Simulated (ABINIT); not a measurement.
# AgBr (Fm-3m): G0W0 in ABINIT against the bands in the self-energy, part 2 of 2

Aim: move the bands in the self-energy of a G0W0 run on AgBr (Fm-3m) over a wide range.

ABINIT 10.8.3; PBE and many-body steps on it, plane waves. Known limits of the many-body steps: not at the basis limit; d shell near the gap, gap tends to lie low; no spin-orbit coupling; coarse k mesh.

So far. Step 2 (Screening, 4×4×4 mesh, 316 bands, screening to 272.1 eV): Local fields lower ε∞ by 8 %. On a Γ-centred mesh this coarse the value itself is usually too large, while a short band sum pulls it down.

The database entry behind the starting cell differs from later determinations by our own check (about 0.6 % short of the room-temperature cell), so it need not match the best structure at ambient conditions.

### 6. 89 bands

Level of this step: G0W0 on PBE, plane waves, norm-conserving pseudopotentials (ABINIT).

The self-energy is evaluated for the states that the input lists, and the levels follow from it, in one-shot runs by the linearised quasiparticle equation.

Input file run.abi:

```
acell 3*1.0 Angstrom
rprim 
  -0.000000000000 2.870150000000 2.870150000000
  2.870150000000 0.000000000000 2.870150000000
  2.870150000000 2.870150000000 0.000000000000
ntypat 2
znucl 47 35
natom 2
typat 1 2
xred 
  0.000000000000 0.000000000000 0.000000000000
  0.500000000000 0.500000000000 0.500000000000
pp_dirpath "pseudos"
pseudos "Ag.upf, Br.upf"
ecut 37
ngkpt 4 4 4
nshiftk 1
shiftk 0 0 0
kptopt 1
chksymbreak 0
istwfk *1
occopt 1
irdwfk 1
optdriver 4
nband 89
gwcalctyp 0
ecutsigx 37
symsigma 1
nkptgw 2
kptgw 
  0.5000000000 0.0000000000 0.0000000000
  0.0000000000 0.0000000000 0.0000000000
bdgw 
  12 15
  11 17
ecuteps 10
irdscr 1
ppmodel 1
indata_prefix "in"
outdata_prefix "out"
tmpdata_prefix "tmp"
```

Started as:

```sh
$ OMP_NUM_THREADS=1 mpirun -n 8 abinit run.abi > log
```

What it wrote:

```text
.Version 10.8.3 of ABINIT. v10.8.2 released Aug 2026.

 Symmetries : space group Fm -3 m (#225); Bravais cF (face-center cubic)
[... echo of the input left out ...]
== DATASET  1 ==================================================================
-   mpi_nproc: 8, omp_nthreads: 1 (-1 if OMP is not activated)

--- !DatasetInfo
iteration_state: {dtset: 1, }
dimensions: {natom: 2, nkpt: 8, mband: 89, nsppol: 1, nspinor: 1, nspden: 1, mpw: 3479, }
cutoff_energies: {ecut:  37.0, pawecutdg:  -1.0, }
[...]
Band     E0 <VxcDFT>   SigX SigC(E0)      Z dSigC/dE  Sig(E)    E-E0       E
[...]
16  14.829 -11.431  -6.553  -4.241   0.820  -0.220 -10.909   0.521  15.350
       17  14.829 -11.431  -6.553  -4.241   0.820  -0.220 -10.909   0.521  15.350

== END DATASET(S) ==============================================================
================================================================================

 -outvars: echo values of variables after computation  --------
           etotal      0.0000000000E+00
            nband          89
             nkpt           8
          spgroup         225
 [... the other variables as echoed above ...]

 Calculation completed.
```

Wall time 25 s (8 MPI ranks of AMD EPYC 7R43, shared host); peak memory 2.4 GiB; 3.3 min of CPU time.

Numbers from this step:

```yaml
g0w0_gap_on_the_points_computed: 1.535 eV
starting_gap_on_the_mesh: 0.6721 eV
k_of_the_valence_top: 0.5, 0, 0
k_of_the_conduction_bottom: 0, 0, 0
least_direct_g0w0_gap_on_the_computed_points: 3.814 eV
```

The gap on the mesh goes from 0.67 eV to 1.54 eV, a correction of +0.86 eV.

### 7. 190 bands

run.abi: that of step 6 with these lines changed.

```diff
@@ -24,3 +24,3 @@
 optdriver 4
-nband 89
+nband 190
 gwcalctyp 0
```

What it wrote:

```text
.Version 10.8.3 of ABINIT. v10.8.2 released Aug 2026.

 Symmetries : space group Fm -3 m (#225); Bravais cF (face-center cubic)
[... echo of the input left out ...]
== DATASET  1 ==================================================================
-   mpi_nproc: 8, omp_nthreads: 1 (-1 if OMP is not activated)

--- !DatasetInfo
iteration_state: {dtset: 1, }
dimensions: {natom: 2, nkpt: 8, mband: 190, nsppol: 1, nspinor: 1, nspden: 1, mpw: 3479, }
cutoff_energies: {ecut:  37.0, pawecutdg:  -1.0, }
[...]
Band     E0 <VxcDFT>   SigX SigC(E0)      Z dSigC/dE  Sig(E)    E-E0       E
[...]
16  14.829 -11.431  -6.553  -4.433   0.819  -0.222 -11.067   0.364  15.192
       17  14.829 -11.431  -6.553  -4.433   0.819  -0.222 -11.067   0.364  15.192

== END DATASET(S) ==============================================================
================================================================================

 -outvars: echo values of variables after computation  --------
           etotal      0.0000000000E+00
            nband         190
             nkpt           8
          spgroup         225
 [... the other variables as echoed above ...]

 Calculation completed.
```

Run time: 50 s. Hardware: 8 MPI ranks; peak memory 2.9 GiB; 6.7 min of CPU time.

This step gave:

```
G0W0 gap on the points computed              : 1.681 eV
starting gap on the mesh                     : 0.6721 eV
k of the valence top                         : 0.5, 0, 0
k of the conduction bottom                   : 0, 0, 0
least direct G0W0 gap on the computed points : 3.86 eV
```

Against the run before, the gap moves by +0.146 eV.

### 8. 316 bands

run.abi: that of step 7 with these lines changed.

```diff
@@ -24,3 +24,3 @@
 optdriver 4
-nband 190
+nband 316
 gwcalctyp 0
```

What it wrote:

```text
.Version 10.8.3 of ABINIT. v10.8.2 released Aug 2026.

 Symmetries : space group Fm -3 m (#225); Bravais cF (face-center cubic)
[... echo of the input left out ...]
== DATASET  1 ==================================================================
-   mpi_nproc: 8, omp_nthreads: 1 (-1 if OMP is not activated)

--- !DatasetInfo
iteration_state: {dtset: 1, }
dimensions: {natom: 2, nkpt: 8, mband: 316, nsppol: 1, nspinor: 1, nspden: 1, mpw: 3479, }
cutoff_energies: {ecut:  37.0, pawecutdg:  -1.0, }
[...]
Band     E0 <VxcDFT>   SigX SigC(E0)      Z dSigC/dE  Sig(E)    E-E0       E
[...]
16  14.829 -11.431  -6.553  -4.493   0.818  -0.222 -11.117   0.314  15.143
       17  14.829 -11.431  -6.553  -4.493   0.818  -0.222 -11.117   0.314  15.143

== END DATASET(S) ==============================================================
================================================================================

 -outvars: echo values of variables after computation  --------
           etotal      0.0000000000E+00
            nband         316
             nkpt           8
          spgroup         225
 [... the other variables as echoed above ...]

 Calculation completed.
```

Run time: 62 s. Hardware: 8 MPI ranks; peak memory 3.4 GiB; 8.3 min of CPU time.

This step gave:

- G0W0 gap on the points computed: 1.744 eV
- starting gap on the mesh: 0.6721 eV
- k of the valence top: 0.5, 0, 0
- k of the conduction bottom: 0, 0, 0
- least direct G0W0 gap on the computed points: 3.87 eV

Against the run before, the gap moves by +0.063 eV.

### 9. The runs together

Times are wall times on 8 MPI ranks of AMD EPYC 7R43, shared host, good to a factor of about two. A run's time includes the screening step that it read.

| run | mesh | bands | screening cutoff (eV) | DFT gap (eV) | gap on the mesh (eV) | direct (eV) | ε∞ used | time |
| --- | --- | --- | --- | --- | --- | --- | --- | --- |
| 21 bands | 4×4×4 | 21 | 272.1 | 0.672 | 1.340 | 3.583 | 6.81 | 82 s |
| 22 bands | 4×4×4 | 22 | 272.1 | 0.672 | 1.353 | 3.591 | 6.81 | 81 s |
| 40 bands | 4×4×4 | 40 | 272.1 | 0.672 | 1.339 | 3.697 | 6.81 | 87 s |
| 89 bands | 4×4×4 | 89 | 272.1 | 0.672 | 1.535 | 3.814 | 6.81 | 98 s |
| 190 bands | 4×4×4 | 190 | 272.1 | 0.672 | 1.681 | 3.860 | 6.81 | 2.1 min |
| 316 bands | 4×4×4 | 316 | 272.1 | 0.672 | 1.744 | 3.870 | 6.81 | 2.3 min |

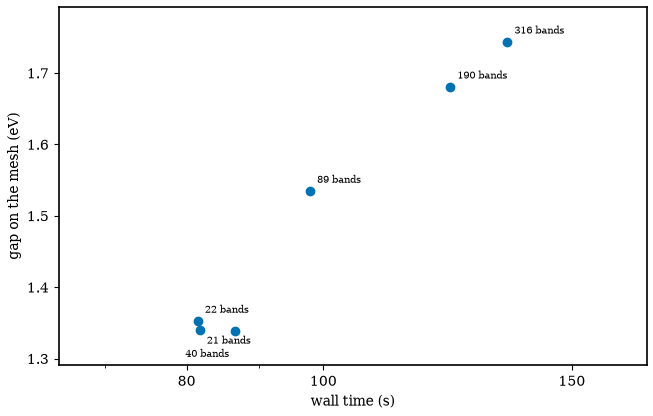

Result against wall time.

### 10. Outcome

```
21 bands     : 1.340 eV
22 bands     : 1.353 eV
40 bands     : 1.339 eV
89 bands     : 1.535 eV
190 bands    : 1.681 eV
316 bands    : 1.744 eV
known limits : not at the basis limit; d shell near the gap, gap tends to lie low; no spin-orbit coupling; coarse k mesh
```

What this shows: The setting moved: bands in the self-energy. From 21 bands to 316 bands the gap moves by +0.40 eV. The last step still moves it by +0.063 eV. Bands and screening cutoff are coupled, so a series along one setting does not show full convergence. Bands and cutoff are finite, so the gap is not at the basis limit. The miss can reach some tenths of an eV and take either sign; the mesh is an error of its own. In the G0W0 runs levels were corrected at 2 k points alone, so a gap called «on the mesh» is the least over those, and an edge elsewhere would be missed. The 4×4×4 mesh is coarse for this cell, which bears on the long-range parts of exchange and screening. A d shell, filled or nearly so, lies near the gap. One-shot GW converges very slowly in bands there, not always from below, and on a semilocal start the gap tends to come out low; starts rich in exact exchange can overshoot instead. The many-body steps are scalar-relativistic: spin-orbit coupling is not in them.

[Paths, hosts, dates, memory and timing lines, banners, echoed tables and standing remarks are left out of the program output.]

[Logs are printed without paths, hosts, clocks, repeated set-up lines and the standing remarks that a program may print on its own settings, such as how far it seeks lower states.]

[Runs of the session that timed out or met a known fault of the program may be left out.]

[Hosts, paths, dates, database ids (printed as entryN), source tags and the programs' standing remarks are cut or masked in the printed files.]

[G0W0 gaps are taken among the corrected bands and points alone; a level outside them can change the order at an edge.]

[Where the unnamed code stands beside ABINIT at settings called matched, ABINIT's density can come from a denser mesh and the files from another edition; pairs whose starting gaps differed by over 0.03 eV were left out, so agreement reads better than it is.]
